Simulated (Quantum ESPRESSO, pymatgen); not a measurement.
## How much do settings move the PBEsol cell of Ba2NiWO6?

A determination of Ba2NiWO6 (Kristallografiya 19 386 1974; from the Crystallography Open Database) has the symmetry Fm-3m by its coordinates and, in the standard setting, a = 8.0660 Å; the temperature isn't stated. Of 1 other database entry left by a screen for date, conditions and known doubts (one for each paper, copies merged, outliers from papers on other subjects dropped), 1 agrees within 0.3 % on the edges; its volume differs by -0.1 %. The calculations give a static lattice, without the thermal and zero-point expansion that the measured cell holds, so a cell somewhat smaller than measured can be the better one. The base settings aren't converged: a higher cutoff moves the PBEsol volume by +0.5 %. Before PBEsol is judged against this, how far do numerical settings move its result?

Method: plane-wave DFT, scalar-relativistic, without spin-orbit coupling; levels PBEsol, program as each step says, in Quantum ESPRESSO 7.5.

## Step 1: The structure

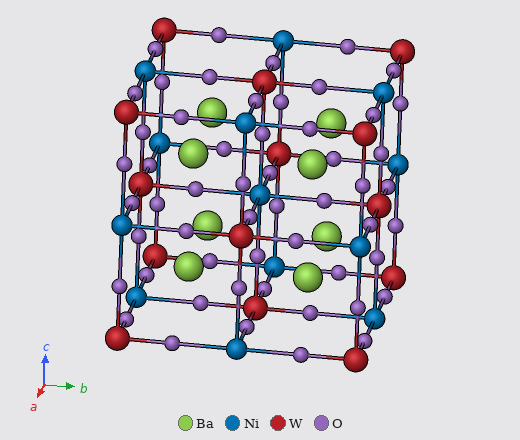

The starting structure, seen slightly off an axis (barium green, nickel blue, tungsten red, oxygen purple). This picture shows the conventional cell, with its axes. Some periodic images of atoms are drawn too.

## Step 2: PBEsol, the base run (Quantum ESPRESSO, GBRV 1.5 ultrasoft)

PBEsol is the base level; it sets the cell against which the other runs are read. The cutoff is 544 eV.

Contents of pw.in:

```
&control
  calculation = 'vc-relax'
  pseudo_dir = './'
  outdir = './tmp'
  disk_io = 'none'
  tstress = .true.
  tprnfor = .true.
  forc_conv_thr = 3.89e-04
  etot_conv_thr = 1.0e-4
  nstep = 60
/
&system
  ibrav = 0
  nat = 10
  ntyp = 4
  ecutwfc = 40
  ecutrho = 240
  occupations = 'smearing'
  smearing = 'fd'
  degauss = 0.00367
  nspin = 2
  starting_magnetization(2) = 0.40
/
&electrons
  conv_thr = 5.0e-08
  mixing_beta = 0.4
  electron_maxstep = 120
/
&ions
/
&cell
  press_conv_thr = 0.15
/
ATOMIC_SPECIES
  Ba 137.327 ba_pbesol_v1.uspp.F.UPF
  Ni 58.693 ni_pbesol_v1.4.uspp.F.UPF
  W 183.840 w_pbesol_v1.2.uspp.F.UPF
  O 15.999 o_pbesol_v1.2.uspp.F.UPF
CELL_PARAMETERS angstrom
  0.00000000 4.03300000 4.03300000
  4.03300000 0.00000000 4.03300000
  4.03300000 4.03300000 0.00000000
ATOMIC_POSITIONS crystal
  Ba 0.25000000 0.25000000 0.25000000
  Ba 0.75000000 0.75000000 0.75000000
  Ni 0.50000000 0.50000000 0.50000000
  W 0.00000000 0.00000000 0.00000000
  O 0.77000000 0.23000000 0.23000000
  O 0.23000000 0.77000000 0.23000000
  O 0.23000000 0.77000000 0.77000000
  O 0.77000000 0.23000000 0.77000000
  O 0.23000000 0.23000000 0.77000000
  O 0.77000000 0.77000000 0.23000000
K_POINTS automatic
  6 6 6 0 0 0
```

The run is started by

```bash
$ OMP_NUM_THREADS=1 mpirun -n 4 pw.x -nk 4 -in pw.in > pw.x.log
```

The program printed:

```text
Program PWSCF v.7.5 starts

     This program is part of the open-source Quantum ESPRESSO suite
     for quantum simulation of materials; please cite
         "P. Giannozzi et al., J. Phys.:Condens. Matter 21 395502 (2009);
         "P. Giannozzi et al., J. Phys.:Condens. Matter 29 465901 (2017);
         "P. Giannozzi et al., J. Chem. Phys. 152 154105 (2020);
          URL
     in publications or presentations arising from this work. More details at

     Parallel version (MPI & OpenMP), running on       4 processor cores
     Number of MPI processes:                 4
     Threads/MPI process:                     1

     MPI processes distributed on     1 nodes
     118991 MiB available memory on the printing compute node when the environment starts

     Current dimensions of program PWSCF are:
     Max number of different atomic species (ntypx) = 10
     Max number of k-points (npk) =  40000
     Max angular momentum in pseudopotentials (lmaxx) =  4
     Message from routine setup:
     using ibrav=0 with symmetry is DISCOURAGED, use correct ibrav instead

     K-points division:     npool     =       4
     Subspace diagonalization in iterative solution of the eigenvalue problem:
     a serial algorithm will be used

     G-vector sticks info
     --------------------
     sticks:   dense  smooth     PW     G-vecs:    dense   smooth      PW
     Sum        1921    1285    379                55657    30395    4813

     Using Slab Decomposition

     bravais-lattice index     =            0
     lattice parameter (alat)  =      10.7781  a.u.
     unit-cell volume          =     885.3424 (a.u.)^3
     number of atoms/cell      =           10
     number of atomic types    =            4
     number of electrons       =        88.00
     number of Kohn-Sham states=           53
     kinetic-energy cutoff     =      40.0000  Ry
     charge density cutoff     =     240.0000  Ry
     scf convergence threshold =      5.0E-08
     mixing beta               =       0.4000
     number of iterations used =            8  plain     mixing
     energy convergence thresh.=      1.0E-04
     force convergence thresh. =      3.9E-04
     press convergence thresh. =      1.5E-01
     Exchange-correlation= SLA  PW   PSX  PSC
                           (   1   4  10   8   0   0   0)
     nstep                     =           60

     celldm(1)=  10.778097  celldm(2)=   0.000000  celldm(3)=   0.000000
     celldm(4)=   0.000000  celldm(5)=   0.000000  celldm(6)=   0.000000

     crystal axes: (cart. coord. in units of alat)
               a(1) = (   0.000000   0.707107   0.707107 )
               a(2) = (   0.707107   0.000000   0.707107 )
               a(3) = (   0.707107   0.707107   0.000000 )

     reciprocal axes: (cart. coord. in units 2 pi/alat)
               b(1) = ( -0.707107  0.707107  0.707107 )
               b(2) = (  0.707107 -0.707107  0.707107 )
               b(3) = (  0.707107  0.707107 -0.707107 )

     PseudoPot. # 1 for Ba read from file:
     ./ba_pbesol_v1.uspp.F.UPF
     Pseudo is Ultrasoft + core correction, Zval = 10.0
     Generated by new atomic code, or converted to UPF format
     Using radial grid of  907 points,  7 beta functions with:
                l(1) =   0
                l(2) =   0
                l(3) =   1
                l(4) =   1
                l(5) =   2
                l(6) =   2
                l(7) =   3
     Q(r) pseudized with  6 coefficients,  rinner =    1.700   1.700   1.700
                                                       1.700   1.700   1.700
                                                       1.700

     PseudoPot. # 2 for Ni read from file:
     ./ni_pbesol_v1.4.uspp.F.UPF
     Pseudo is Ultrasoft + core correction, Zval = 18.0
     Generated by new atomic code, or converted to UPF format
     Using radial grid of  865 points,  6 beta functions with:
                l(1) =   0
                l(2) =   0
                l(3) =   1
[...]
Q(r) pseudized with 10 coefficients,  rinner =    0.980   0.980   0.980
                                                       0.980   0.980

     PseudoPot. # 3 for W  read from file:
     ./w_pbesol_v1.2.uspp.F.UPF
     Pseudo is Ultrasoft + core correction, Zval = 14.0
     Generated by new atomic code, or converted to UPF format
     Using radial grid of  923 points,  8 beta functions with:
[...]
Q(r) pseudized with  6 coefficients,  rinner =    1.350   1.350   1.350
                                                       1.350   1.350   1.350
                                                       1.350

     PseudoPot. # 4 for O  read from file:
     ./o_pbesol_v1.2.uspp.F.UPF
     Pseudo is Ultrasoft + core correction, Zval =  6.0
     Generated by new atomic code, or converted to UPF format
     Using radial grid of  737 points,  5 beta functions with:
[...]
Q(r) pseudized with  8 coefficients,  rinner =    0.900   0.900   0.900
                                                       0.900   0.900

     atomic species   valence    mass     pseudopotential
     Ba               10.00   137.32700     Ba( 1.00)
     Ni               18.00    58.69300     Ni( 1.00)
[...]
site n.     atom                  positions (alat units)
         1        Ba     tau(   1) = (   0.3511986   0.3511986   0.3511986  )
         2        Ba     tau(   2) = (   1.0535957   1.0535957   1.0535957  )
         3        Ni     tau(   3) = (   0.7023971   0.7023971   0.7023971  )
         4        W      tau(   4) = (  -0.0000000   0.0000000   0.0000000  )
         5        O      tau(   5) = (   0.3389885   0.7023971   0.7023971  )
         6        O      tau(   6) = (   0.7023971   0.3389885   0.7023971  )
         7        O      tau(   7) = (   1.0658057   0.7023971   0.7023971  )
         8        O      tau(   8) = (   0.7023971   1.0658057   0.7023971  )
         9        O      tau(   9) = (   0.7023971   0.7023971   0.3389885  )
        10        O      tau(  10) = (   0.7023971   0.7023971   1.0658057  )

     number of k points=    16  Fermi-Dirac smearing, width (Ry)=  0.0037
     [... k-point list left out ...]

     Dense  grid:    54313 G-vectors     FFT dimensions: (  54,  54,  54)

     Smooth grid:    29627 G-vectors     FFT dimensions: (  45,  45,  45)

     Estimated max dynamical RAM per process >     207.90 MB

     Estimated total dynamical RAM >     752.03 MB

     Check: negative core charge=   -0.000004
     Generating pointlists ...

     Initial potential from superposition of free atoms

     starting charge      85.8720, renormalised to      88.0000

[...]
Starting wfcs are   76 randomized atomic wfcs

[...]
per-process dynamical memory:   120.8 Mb

     Self-consistent Calculation

[...]
c_bands:  1 eigenvalues not converged
[...]
total energy              =    -836.67947117 Ry
[...]
iteration # 12     ecut=    40.00 Ry     beta= 0.40
     Davidson diagonalization with overlap
     ethr =  7.24E-09,  avg # of iterations =  2.1

[...]
total cpu time spent up to now is      301.6 secs

     total energy              =    -836.67947178 Ry
     estimated scf accuracy    <       0.00000054 Ry

     total magnetization       =     2.00 Bohr mag/cell
     absolute magnetization    =     2.13 Bohr mag/cell

     iteration # 13     ecut=    40.00 Ry     beta= 0.40
     Davidson diagonalization with overlap
     ethr =  6.16E-10,  avg # of iterations =  3.7

[...]
total cpu time spent up to now is      305.3 secs

     total energy              =    -836.67947193 Ry
     estimated scf accuracy    <       0.00000003 Ry

     total magnetization       =     2.00 Bohr mag/cell
     absolute magnetization    =     2.13 Bohr mag/cell

     iteration # 14     ecut=    40.00 Ry     beta= 0.40
     Davidson diagonalization with overlap
     ethr =  3.69E-11,  avg # of iterations =  3.9

     negative rho (up, down):  1.194E-01 1.192E-01

     total cpu time spent up to now is      309.0 secs

     total energy              =    -836.67947196 Ry
     estimated scf accuracy    <          1.5E-09 Ry

     total magnetization       =     2.00 Bohr mag/cell
     absolute magnetization    =     2.13 Bohr mag/cell

     iteration # 15     ecut=    40.00 Ry     beta= 0.40
     Davidson diagonalization with overlap
     ethr =  1.66E-12,  avg # of iterations =  3.8

     negative rho (up, down):  1.194E-01 1.192E-01

     total cpu time spent up to now is      313.3 secs

     total energy              =    -836.67947197 Ry
     estimated scf accuracy    <          1.1E-09 Ry

     total magnetization       =     2.00 Bohr mag/cell
     absolute magnetization    =     2.13 Bohr mag/cell

     iteration # 16     ecut=    40.00 Ry     beta= 0.40
     Davidson diagonalization with overlap
     ethr =  1.21E-12,  avg # of iterations =  2.0

     negative rho (up, down):  1.194E-01 1.192E-01

     Magnetic moment per site  (integrated on atomic sphere of radius R)
[...]
atom   6 (R=0.134)  charge=  5.1300  magn=  0.0626
     atom   7 (R=0.134)  charge=  5.1300  magn=  0.0626
     atom   8 (R=0.134)  charge=  5.1300  magn=  0.0626
     atom   9 (R=0.134)  charge=  5.1300  magn=  0.0626
     atom  10 (R=0.134)  charge=  5.1300  magn=  0.0626

     total cpu time spent up to now is      316.9 secs

     End of self-consistent calculation
     [... eigenvalues left out ...]
     the Fermi energy is    12.3423 ev

!    total energy              =    -836.67947197 Ry
     estimated scf accuracy    <          4.9E-11 Ry
     smearing contrib. (-TS)   =      -0.00000316 Ry
     internal energy E=F+TS    =    -836.67946882 Ry

     The total energy is F=E-TS. E is the sum of the following terms:
     one-electron contribution =    -386.78839596 Ry
     hartree contribution      =     246.70337580 Ry
     xc contribution           =    -175.01887756 Ry
     ewald contribution        =    -521.57557109 Ry

     total magnetization       =     2.00 Bohr mag/cell
     absolute magnetization    =     2.13 Bohr mag/cell

     convergence has been achieved in  16 iterations

     negative rho (up, down):  1.194E-01 1.192E-01

     Forces acting on atoms (cartesian axes, Ry/au):

[...]
atom    6 type  4   force =    -0.00000000    0.00008180    0.00000000
     atom    7 type  4   force =    -0.00008180    0.00000000   -0.00000000
     atom    8 type  4   force =    -0.00000000   -0.00008180    0.00000000
     atom    9 type  4   force =    -0.00000000    0.00000000    0.00008180
     atom   10 type  4   force =    -0.00000000    0.00000000   -0.00008180

     Total force =     0.000200     Total SCF correction =     0.000003

     Computing stress (Cartesian axis) and pressure

     negative rho (up, down):  1.194E-01 1.192E-01
          total   stress  (Ry/bohr**3)                   (kbar)     P=       -1.78
  -0.00001213   0.00000000  -0.00000000           -1.78        0.00       -0.00
   0.00000000  -0.00001213   0.00000000            0.00       -1.78        0.00
  -0.00000000  -0.00000000  -0.00001213           -0.00       -0.00       -1.78

     Message from routine punch:
     Nothing written, as per user request (disk_io='none')

     [... timings left out ...]
=------------------------------------------------------------------------------=
   JOB DONE.
=------------------------------------------------------------------------------=
```

Elapsed: 5.4 min, on 4 MPI ranks of Arm Neoverse V2, shared host; peak memory 1 GiB; 21 min of CPU time.

Relaxation path:

```csv
step,energy less that of the first step (eV),largest force (eV/Å),volume (Å³)
1,0.0000,3.5134,131.19
2,-0.6437,0.1241,136.42
3,-0.8151,0.1393,131.94
4,-0.8574,0.0830,128.35
5,-0.8582,0.0188,128.59
6,-0.8582,0.0004,128.59
7,-0.8409,0.0021,128.59
```

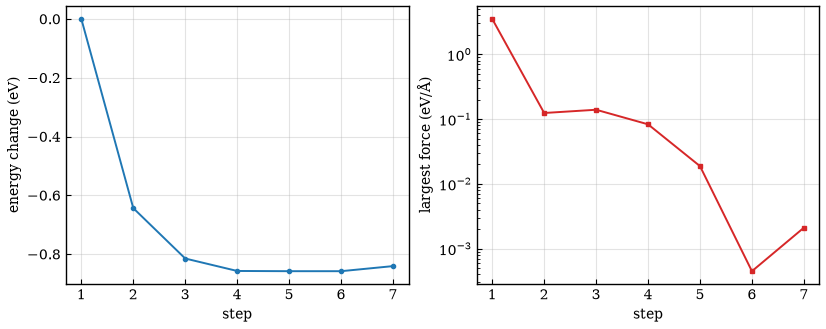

Energy and largest force along the relaxation.

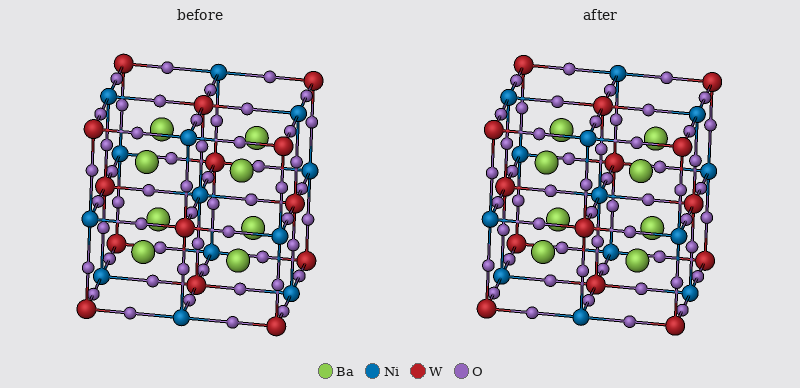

Before and after, at one scale.

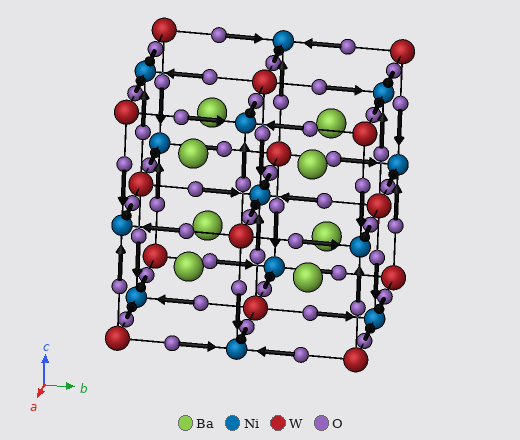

Displacements in the relaxation, exaggerated, measured against the changing cell; the longest in the cell stands for 0.09 Å. Some periodic images of atoms are drawn too.

```csv
"conventional cell, symmetrised",before,after,change
a (Å),8.066,8.012,-0.7 %
b (Å),8.066,8.012,-0.7 %
c (Å),8.066,8.012,-0.7 %
volume (Å³/atom),13.12,12.86,-2.0 %
```

The atoms that moved most (Å, as changes of fractional coordinates times the final cell):

```csv
atom,dx,dy,dz,length
O7,-0.091,0.000,0.000,0.091
O8,0.000,-0.091,0.000,0.091
O10,0.000,0.000,-0.091,0.091
O5,0.091,0.000,0.000,0.091
O9,0.000,0.000,0.091,0.091
O6,0.000,0.091,0.000,0.091
```

Final coordinates:

```
CELL_PARAMETERS angstrom
0.00000 4.00614 4.00614
4.00614 0.00000 4.00614
4.00614 4.00614 0.00000
ATOMIC_POSITIONS crystal
Ba 0.25000 0.25000 0.25000
Ba 0.75000 0.75000 0.75000
Ni 0.50000 0.50000 0.50000
W 0.00000 0.00000 0.00000
O 0.75869 0.24131 0.24131
O 0.24131 0.75869 0.24131
O 0.24131 0.75869 0.75869
O 0.75869 0.24131 0.75869
O 0.24131 0.24131 0.75869
O 0.75869 0.75869 0.24131
```

Quantum ESPRESSO ends a cell relaxation with one calculation on a basis chosen anew, whose energy isn't comparable with those of the walk. The program keeps the symmetry of the start, so no distortion to lower symmetry was tested.

Conventional cell: a = 8.0123 Å (-0.67 %); volume 12.859 Å³ an atom; total moment 2.00 μB a primitive cell.

PBEsol: volume error -2.0 %. Part of it may come from the ferromagnetic order that the start imposes.

## Step 3: PBEsol, k-mesh 3×3×3

This run takes the base input with another k-mesh, to see whether the cell has converged in Brillouin-zone sampling.

pw.in, as its differences from that of step 2:

```diff
@@ -54,2 +54,2 @@
 K_POINTS automatic
-  6 6 6 0 0 0
+  3 3 3 0 0 0
```

The program printed:

```text
[banner, memory and clock lines left out]
Program PWSCF v.7.5 starts

          URL

     Message from routine setup:
     using ibrav=0 with symmetry is DISCOURAGED, use correct ibrav instead

     G-vector sticks info

     bravais-lattice index     =            0
     lattice parameter (alat)  =      10.7781  a.u.
     unit-cell volume          =     885.3424 (a.u.)^3
     number of atoms/cell      =           10
[...]
Computing stress (Cartesian axis) and pressure

     negative rho (up, down):  1.194E-01 1.192E-01
          total   stress  (Ry/bohr**3)                   (kbar)     P=       -1.83
[...]
-0.00000000  -0.00001242  -0.00000000           -0.00       -1.83       -0.00
   0.00000000  -0.00000000  -0.00001242            0.00       -0.00       -1.83

     Message from routine punch:
     Nothing written, as per user request (disk_io='none')

     [... timings left out ...]
[key lines of the parts left out:]
!    total energy              =    -836.67857067 Ry
total magnetization       =     2.00 Bohr mag/cell
the Fermi energy is    12.2866 ev
convergence has been achieved in  16 iterations
```

Run time: 2.2 min. Hardware: 4 MPI ranks; peak memory 0.95 GiB; 8.9 min of CPU time.

Conventional cell: a = 8.0128 Å (-0.66 %); volume 12.861 Å³ an atom; total moment 2.00 μB a primitive cell.

PBEsol, k-mesh 3×3×3: volume error -2.0 %, against -2.0 % for PBEsol; the edges move by 0.01 % at most.

## Step 4: PBEsol, cutoff 735 eV

This run takes the base input with another plane-wave cutoff, for wavefunctions and density alike. Stress converges more slowly with the basis than energy does, so cells feel a low cutoff first.

pw.in, as its differences from that of step 3:

```diff
@@ -15,4 +15,4 @@
   ntyp = 4
-  ecutwfc = 40
-  ecutrho = 240
+  ecutwfc = 54
+  ecutrho = 324
   occupations = 'smearing'
@@ -54,2 +54,2 @@
 K_POINTS automatic
-  3 3 3 0 0 0
+  6 6 6 0 0 0
```

The program printed:

```text
[banner, memory and clock lines left out]
Program PWSCF v.7.5 starts

          URL

     Message from routine setup:
     using ibrav=0 with symmetry is DISCOURAGED, use correct ibrav instead

     G-vector sticks info

     bravais-lattice index     =            0
     lattice parameter (alat)  =      10.7781  a.u.
     unit-cell volume          =     885.3424 (a.u.)^3
     number of atoms/cell      =           10
[...]
Computing stress (Cartesian axis) and pressure

     negative rho (up, down):  1.206E-01 1.204E-01
          total   stress  (Ry/bohr**3)                   (kbar)     P=       -0.21
[...]
-0.00000000  -0.00000145   0.00000000           -0.00       -0.21        0.00
  -0.00000000   0.00000000  -0.00000145           -0.00        0.00       -0.21

     Message from routine punch:
     Nothing written, as per user request (disk_io='none')

     [... timings left out ...]
[key lines of the parts left out:]
!    total energy              =    -836.69175819 Ry
total magnetization       =     2.00 Bohr mag/cell
the Fermi energy is    12.2415 ev
convergence has been achieved in  16 iterations
```

The job ended after 9.5 min (4 MPI ranks; peak memory 1.5 GiB; 38 min of CPU time).

Conventional cell: a = 8.0258 Å (-0.50 %); volume 12.924 Å³ an atom; total moment 2.00 μB a primitive cell.

PBEsol, cutoff 735 eV: volume error -1.5 %, against -2.0 % for PBEsol; the edges move by 0.17 % at most.

[end of part 1 of 2]

[Logs are printed without paths, hosts, clocks, repeated set-up lines and the standing remarks that a program may print on its own settings, such as how far it seeks lower states.]

[Hosts, paths, dates, database ids (printed as entryN), source tags and the programs' standing remarks are cut or masked in the printed files.]

[Quantum ESPRESSO's closing line is left out.]
